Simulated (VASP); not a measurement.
## Lattice of SrVO3 across functionals and dispersion corrections

Aim: relax SrVO3 at several levels and hold each cell against experiment. The levels: LDA, PBEsol, PBE, r2SCAN, PBE + D3(BJ), r2SCAN + rVV10, PBEsol + D3(BJ) and PBE + D4. The start is a cell from a database of measured crystal structures.

Calculated with VASP 6.6.1; LDA, DFT+U (V d 4 eV), spin-polarised from a ferromagnetic start (one magnetic atom a cell); plane waves and PAW (Sr_sv, V_sv, O), in the first sound run; inputs show where later runs differ.

## Step 1: Starting point

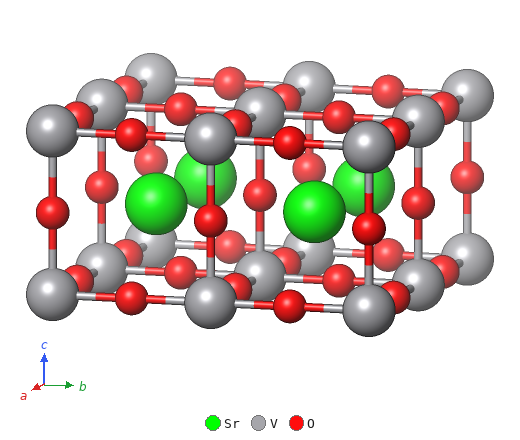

The cell as given, slightly off an axis (strontium green, vanadium grey, oxygen red). 2×2×1 cells are drawn. Some periodic images of atoms are drawn too.

## Step 2: Magnetic order: ferromagnetic

The properties of a magnet depend on its order, so a few collinear patterns are compared first on the cell as listed, beginning with all moments parallel. LDA, the lowest rung, knows the local density alone. A Hubbard U penalises fractional filling of the localised shell, which semilocal functionals favour.

INCAR

```
SYSTEM = SrVO3
PREC = Accurate
ENCUT = 520
EDIFF = 1E-06
NELM = 100
ISMEAR = -1
SIGMA = 0.05
LREAL = .FALSE.
ALGO = Normal
GGA = CA
NBANDS = 31
ISPIN = 2
MAGMOM = 0 2 0 0 0
LDAU = .TRUE.
LDAUTYPE = 2
LDAUL = -1 2 -1
LDAUU = 0 4 0
LDAUJ = 0 0 0
LDAUPRINT = 1
LASPH = .TRUE.
LMAXMIX = 4
LORBIT = 11
LWAVE = .FALSE.
LCHARG = .FALSE.
KPAR = 8
ISIF = 2
```

POSCAR

```
SrVO3
1.0
    3.8409000000      0.0000000000      0.0000000000
    0.0000000000      3.8409000000      0.0000000000
    0.0000000000      0.0000000000      3.8409000000
Sr V O
1 1 3
Direct
    0.5000000000      0.5000000000      0.5000000000
    0.0000000000      0.0000000000      0.0000000000
    0.5000000000      0.0000000000      0.0000000000
    0.0000000000      0.5000000000      0.0000000000
    0.0000000000      0.0000000000      0.5000000000
```

KPOINTS

```
Automatic mesh
0
Gamma
6 6 6
0 0 0
```

PAW data sets: Sr_sv, V_sv and O (PBE family, release 64).

Started as:

```sh
$ mpirun -np 8 vasp_std
```

Log:

```text
[banner, memory and clock lines left out]
running    8 mpi-ranks, on    1 nodes
 distrk:  each k-point on    1 cores,    8 groups
 distr:  one band on    1 cores,    1 groups

 POSCAR found type information on POSCAR SrV O
 POSCAR found :  3 types and       5 ions
|                                                                             |
|           W    W    AA    RRRRR   N    N  II  N    N   GGGG   !!!           |
|           W    W   A  A   R    R  NN   N  II  NN   N  G    G  !!!           |
|           W    W  A    A  R    R  N N  N  II  N N  N  G       !!!           |
|           W WW W  AAAAAA  RRRRR   N  N N  II  N  N N  G  GGG   !            |
|           WW  WW  A    A  R   R   N   NN  II  N   NN  G    G                |
|           W    W  A    A  R    R  N    N  II  N    N   GGGG   !!!           |
|                                                                             |
|     For optimal performance we recommend to set                             |
|       NCORE = 2 up to number-of-cores-per-socket                            |
|     NCORE specifies how many cores store one orbital (NPAR=cpu/NCORE).      |
|     This setting can greatly improve the performance of VASP for DFT.       |
|     The default, NCORE=1 might be grossly inefficient on modern             |
|     multi-core architectures or massively parallel machines. Do your        |
|     Unfortunately you need to use the default for GW and RPA                |
|     calculations (for HF NCORE is supported but not extensively tested      |
|     yet).                                                                   |
|                                                                             |

|                                                                             |
|               ----> ADVICE to this user running VASP <----                  |
|                                                                             |
|     You enforced a specific xc type in the INCAR file but a different       |
|     [... a line on the potential file left out ...]
|     I HOPE YOU KNOW WHAT YOU ARE DOING!                                     |
|                                                                             |

 LDA part: xc-table for (Slater(with rela. corr.)+CA(PZ))
 , standard interpolation
 POSCAR, INCAR and KPOINTS ok, starting setup
 FFT: planning ... GRIDC
 FFT: planning ... GRID_SOFT
 FFT: planning ... GRID
 WAVECAR not read
 entering main loop
       N       E                     dE             d eps       ncg     rms          rms(c)
DAV:   1     0.373353355544E+03    0.37335E+03   -0.21115E+04  2480   0.136E+03
DAV:   2    -0.268716985510E+02   -0.40023E+03   -0.38575E+03  3002   0.397E+02
DAV:   3    -0.495074815710E+02   -0.22636E+02   -0.22423E+02  3261   0.971E+01
DAV:   4    -0.501571023986E+02   -0.64962E+00   -0.64782E+00  3628   0.119E+01
DAV:   5    -0.501694274378E+02   -0.12325E-01   -0.12324E-01  3084   0.123E+00    0.399E+01
DAV:   6    -0.408486206385E+02    0.93208E+01   -0.45320E+01  2668   0.614E+01    0.182E+01
DAV:   7    -0.402191221962E+02    0.62950E+00   -0.13664E+01  2599   0.331E+01    0.168E+01
DAV:   8    -0.397663540441E+02    0.45277E+00   -0.19277E+00  2651   0.127E+01    0.353E+00
DAV:   9    -0.397786308390E+02   -0.12277E-01   -0.10591E-01  3316   0.218E+00    0.214E+00
DAV:  10    -0.397511277203E+02    0.27503E-01   -0.48990E-02  2606   0.210E+00    0.857E-01
DAV:  11    -0.397475754008E+02    0.35523E-02   -0.20012E-02  2664   0.122E+00    0.207E-01
DAV:  12    -0.397476623653E+02   -0.86964E-04   -0.18237E-03  2929   0.264E-01    0.189E-01
DAV:  13    -0.397475728089E+02    0.89556E-04   -0.20516E-04  2844   0.119E-01    0.103E-01
DAV:  14    -0.397475394356E+02    0.33373E-04   -0.81340E-05  2929   0.813E-02    0.334E-02
DAV:  15    -0.397475358325E+02    0.36030E-05   -0.95778E-06  2871   0.226E-02    0.169E-02
DAV:  16    -0.397475343961E+02    0.14364E-05   -0.58390E-06  2527   0.223E-02    0.398E-03
DAV:  17    -0.397475344910E+02   -0.94918E-07   -0.73212E-07  1510   0.660E-03
   1 F= -.39747534E+02 E0= -.39735168E+02  d E =-.247327E-01  mag=     0.9999
```

Wall time 7.8 s (8 MPI ranks of Intel Xeon 6975P-C (Granite Rapids), shared host); peak memory 1.6 GiB.

Lines that name or quote the potential files are left out of all logs, and their timing lines are given in words.

OUTCAR, selected parts (step 2):

```text
ion  position               nearest neighbor table
   1  0.500  0.500  0.500-   3 2.72   4 2.72   5 2.72   3 2.72   4 2.72   3 2.72   5 2.72   3 2.72
                             4 2.72   5 2.72   4 2.72   5 2.72   2 3.33   2 3.33   2 3.33   2 3.33
   2  0.000  0.000  0.000-   3 1.92   4 1.92   5 1.92   5 1.92   4 1.92   3 1.92   1 3.33   1 3.33
                             1 3.33   1 3.33   1 3.33   1 3.33   1 3.33   1 3.33
   3  0.500  0.000  0.000-   2 1.92   2 1.92   1 2.72   1 2.72   1 2.72   1 2.72
   4  0.000  0.500  0.000-   2 1.92   2 1.92   1 2.72   1 2.72   1 2.72   1 2.72
   5  0.000  0.000  0.500-   2 1.92   2 1.92   1 2.72   1 2.72   1 2.72   1 2.72

  LATTYP: Found a simple cubic cell.
 ALAT       =     3.8409000000

 Subroutine GETGRP returns: Found 48 space group operations
 (whereof 48 operations were pure point group operations)

The static configuration has the point symmetry O_h .

 Found     20 irreducible k-points:

   k-points           NKPTS =     20   k-points in BZ     NKDIM =     20   number of bands    NBANDS=     31

   dimension x,y,z NGX =    30 NGY =   30 NGZ =   30
   dimension x,y,z NGXF=    60 NGYF=   60 NGZF=   60

   ENCUT  =  520.0 eV  38.22 Ry    6.18 a.u.   7.14  7.14  7.14*2*pi/ulx,y,z

   NELECT =      41.0000    total number of electrons

 k-points in reciprocal lattice and weights: Automatic mesh
   0.00000000  0.00000000  0.00000000       0.005
   0.16666667  0.00000000  0.00000000       0.028
   0.33333333  0.00000000  0.00000000       0.028
   0.50000000  0.00000000  0.00000000       0.014
   0.16666667  0.16666667  0.00000000       0.056
   0.33333333  0.16666667  0.00000000       0.111
   0.50000000  0.16666667  0.00000000       0.056
   0.33333333  0.33333333  0.00000000       0.056
   0.50000000  0.33333333  0.00000000       0.056
[...]
0.50000000  0.50000000  0.33333333       0.028
   0.50000000  0.50000000  0.50000000       0.005

atom =   2  type =  2  l = 2

 onsite density matrix

spin component  1

  0.4524  0.0000 -0.0000 -0.0000  0.0000
  0.0000  0.4524  0.0000  0.0000  0.0000
 -0.0000  0.0000  0.3174 -0.0000  0.0000
 -0.0000  0.0000 -0.0000  0.4524 -0.0000
  0.0000  0.0000  0.0000 -0.0000  0.3174

spin component  2

  0.1119 -0.0000  0.0000  0.0000 -0.0000
 -0.0000  0.1119 -0.0000  0.0000 -0.0000
  0.0000 -0.0000  0.2895  0.0000  0.0000
  0.0000  0.0000  0.0000  0.1119  0.0000
 -0.0000 -0.0000  0.0000  0.0000  0.2895

 occupancies and eigenvectors

  o =  0.1119  v =  0.0000  0.0000  0.0000  0.0000  0.0000  1.0000  0.0000  0.0000  0.0000  0.0000      0.0000  0.0000  0.0000  0.0000  0.0000  0.0000  0.0000  0.0000  0.0000  0.0000
  o =  0.1119  v =  0.0000  0.0000  0.0000  0.0000  0.0000  0.0000  0.0082 -0.0000  1.0000 -0.0000      0.0000  0.0000  0.0000  0.0000  0.0000  0.0000  0.0000  0.0000  0.0000  0.0000
  o =  0.1119  v =  0.0000  0.0000  0.0000  0.0000  0.0000  0.0000 -1.0000 -0.0000  0.0082  0.0000      0.0000  0.0000  0.0000  0.0000  0.0000  0.0000  0.0000  0.0000  0.0000  0.0000
  o =  0.2895  v =  0.0000  0.0000  0.0000  0.0000  0.0000  0.0000  0.0000 -1.0000 -0.0000  0.0007      0.0000  0.0000  0.0000  0.0000  0.0000  0.0000  0.0000  0.0000  0.0000  0.0000
  o =  0.2895  v =  0.0000  0.0000  0.0000  0.0000  0.0000  0.0000 -0.0000 -0.0007 -0.0000 -1.0000      0.0000  0.0000  0.0000  0.0000  0.0000  0.0000  0.0000  0.0000  0.0000  0.0000
  o =  0.3174  v =  0.0000 -0.0000 -0.9999 -0.0000  0.0109  0.0000  0.0000  0.0000  0.0000  0.0000      0.0000  0.0000  0.0000  0.0000  0.0000  0.0000  0.0000  0.0000  0.0000  0.0000
  o =  0.3174  v =  0.0000 -0.0000  0.0109  0.0000  0.9999  0.0000  0.0000  0.0000  0.0000  0.0000      0.0000  0.0000  0.0000  0.0000  0.0000  0.0000  0.0000  0.0000  0.0000  0.0000
  o =  0.4524  v =  1.0000  0.0000  0.0000  0.0000  0.0000  0.0000  0.0000  0.0000  0.0000  0.0000      0.0000  0.0000  0.0000  0.0000  0.0000  0.0000  0.0000  0.0000  0.0000  0.0000
  o =  0.4524  v =  0.0000 -0.0173  0.0000 -0.9999  0.0000  0.0000  0.0000  0.0000  0.0000  0.0000      0.0000  0.0000  0.0000  0.0000  0.0000  0.0000  0.0000  0.0000  0.0000  0.0000
  o =  0.4524  v =  0.0000 -0.9999  0.0000  0.0173 -0.0000  0.0000  0.0000  0.0000  0.0000  0.0000      0.0000  0.0000  0.0000  0.0000  0.0000  0.0000  0.0000  0.0000  0.0000  0.0000

 average (electrostatic) potential at core
       1 -33.8338       2 -76.1981       3 -69.3211       4 -69.3211       5 -69.3211

 E-fermi :   5.8869

 spin component 1
 k-point     1 :       0.0000    0.0000    0.0000
  band No.  band energies     occupation
    ...
     19       3.6220      1.00000
     20       3.6220      1.00000
     21       4.1910      1.00000
     22       4.1910      1.00000
     23       4.1910      1.00000
     24       7.0751      0.00000
     25       7.0751      0.00000
     26       9.3806      0.00000
     27       9.3806      0.00000
     28      10.5211      0.00000
    ...

 k-point     2 :       0.1667    0.0000    0.0000
  band No.  band energies     occupation
    ...
     19       3.3907      1.00000
     20       3.3907      1.00000
     21       4.2165      1.00000
     22       4.9927      1.00000
     23       4.9927      1.00000
     24       7.0826      0.00000
     25       7.8825      0.00000
     26       9.8606      0.00000
     27       9.8975      0.00000
     28      11.1797      0.00000
    ...

 k-point     3 :       0.3333    0.0000    0.0000
  band No.  band energies     occupation
    ...
     17       1.8045      1.00000
     18       2.0818      1.00000
     19       3.2184      1.00000
     20       3.2184      1.00000
     21       4.2685      1.00000
     22       5.9368      0.26915
     23       5.9368      0.26913
     24       7.0921      0.00000
     25       8.9603      0.00000
     26      10.9254      0.00000
    ...

 k-point     4 :       0.5000    0.0000    0.0000
  band No.  band energies     occupation
    ...
     17       1.4134      1.00000
     18       1.8805      1.00000
     19       3.1513      1.00000
     20       3.1513      1.00000
     21       4.2950      1.00000
     22       6.3245      0.00016
     23       6.3245      0.00016
     24       7.0956      0.00000
     25       9.3820      0.00000
     26      11.4551      0.00000
    ...

 k-point     5 :       0.1667    0.1667    0.0000
  band No.  band energies     occupation
    ...
     19       2.9556      1.00000
     20       3.1474      1.00000
     21       4.9357      1.00000
     22       5.0439      1.00000
     23       5.2189      1.00000
     24       7.4750      0.00000
     25       8.3404      0.00000
     26      10.2769      0.00000
     27      10.3498      0.00000
     28      11.5746      0.00000
    ...

 k-point     6 :       0.3333    0.1667    0.0000
  band No.  band energies     occupation
    ...
     17       2.0420      1.00000
     18       2.6765      1.00000
     19       2.7045      1.00000
     20       2.9562      1.00000
     21       4.9878      1.00000
     22       5.9205      0.33808
     23       5.9236      0.32405
     24       7.5929      0.00000
     25       9.3702      0.00000
     26      11.1587      0.00000
    ...

  Total       -1.2717886     -1.2717886     -1.2717886     -0.0000000     -0.0000000      0.0000000
  in kB      -35.9605643    -35.9605643    -35.9605643     -0.0000000     -0.0000000      0.0000000
  external PRESSURE =     -35.9605643 kB  Pullay stress =       0.0000000 kB

  energy-cutoff  :      520.00
  volume of cell :       56.66
      direct lattice vectors                 reciprocal lattice vectors
     3.840900000  0.000000000  0.000000000     0.260355646  0.000000000  0.000000000
     0.000000000  3.840900000  0.000000000     0.000000000  0.260355646  0.000000000
     0.000000000  0.000000000  3.840900000     0.000000000  0.000000000  0.260355646

 POSITION                                       TOTAL-FORCE (eV/Angst)
 -----------------------------------------------------------------------------------
      1.92045      1.92045      1.92045         0.000000      0.000000      0.000000
      0.00000      0.00000      0.00000         0.000000      0.000000      0.000000
      1.92045      0.00000      0.00000         0.000000      0.000000      0.000000
      0.00000      1.92045      0.00000         0.000000      0.000000      0.000000
      0.00000      0.00000      1.92045         0.000000      0.000000      0.000000
 -----------------------------------------------------------------------------------
    total drift:                                0.000000     -0.000000      0.000000

  FREE ENERGIE OF THE ION-ELECTRON SYSTEM (eV)
  ---------------------------------------------------
  free  energy   TOTEN  =       -39.7475344910 eV

  energy  without entropy=      -39.7228017547  energy(sigma->0) =      -39.73516812

 total charge
# of ion       s       p       d       tot
------------------------------------------
    1        1.997   5.740   0.228   7.965
    2        2.298   6.371   2.870  11.539
    3        1.550   3.473   0.000   5.023
    4        1.550   3.473   0.000   5.023
    5        1.550   3.473   0.000   5.023
--------------------------------------------------
tot          8.944  22.530   3.098  34.572

 magnetization (x)
# of ion       s       p       d       tot
------------------------------------------
    1       -0.000  -0.002   0.002  -0.001
    2        0.006   0.007   1.074   1.087
    3       -0.002  -0.046   0.000  -0.048
    4       -0.002  -0.046   0.000  -0.048
    5       -0.002  -0.046   0.000  -0.048
--------------------------------------------------
tot         -0.000  -0.133   1.076   0.943

[... 6 further parts left out ...]
```

The k-mesh is coarse for a metal. The PAW data sets were made with PBE, though LDA sets exist; this is a small mismatch. At this level the cell is under a tension of 3.6 GPa, so at these settings it is away from equilibrium.

Numbers from this step:

| Item | Value |
| --- | --- |
| SCF cycles | 17 |
| electrons | 41 |
| bands | 31 |
| irreducible k-points | 20 |
| symmetry operations | 48 |
| free energy (TOTEN) | -39.75 eV |
| energy at zero smearing | -39.74 eV |
| Fermi energy | 5.887 eV |
| pressure | -3.596 GPa |
| moment of the cell, from the last line of the log | 0.9999 μB |
| metallic | yes |

Spin moment in the PAW sphere by atom:

```
atom  spin moment in the PAW sphere (μB)
 Sr1                                0.00
  V2                                1.09
  O3                               -0.05
  O4                               -0.05
  O5                               -0.05
```

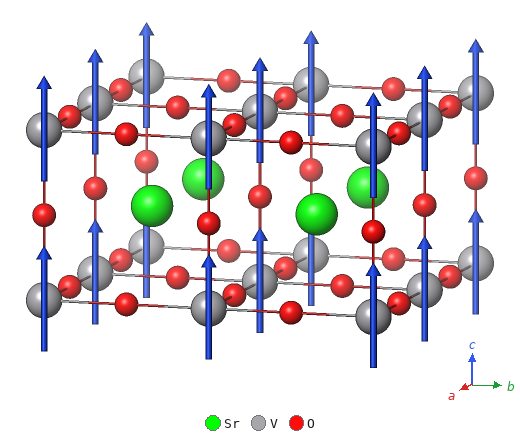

Spin moment in the PAW sphere as arrows, the longest 1.09 μB. Up and down stand for the sign. Arrows give size and sign along the axis of quantisation, drawn up and down the page. 2×2×1 cells are drawn. Some periodic images of atoms are drawn too.

The run ends ferromagnetic with a largest moment of 1.09 μB, and the mesh shows no gap.

[end of part 1 of 8]

[Lines on the potential files, build, host, timing and source positions are cut from VASP's logs without a mark.]

[Logs are printed without paths, hosts, clocks, repeated set-up lines and the standing remarks that a program may print on its own settings, such as how far it seeks lower states.]

[Hosts, paths, dates, database ids (printed as entryN), source tags and the programs' standing remarks are cut or masked in the printed files.]

[A measured line is paired with the nearest computed mode of its activity, which favours agreement.]

[In band tables of VASP the shares of atoms and orbitals are scaled to a sum of 1 inside the atoms' spheres.]
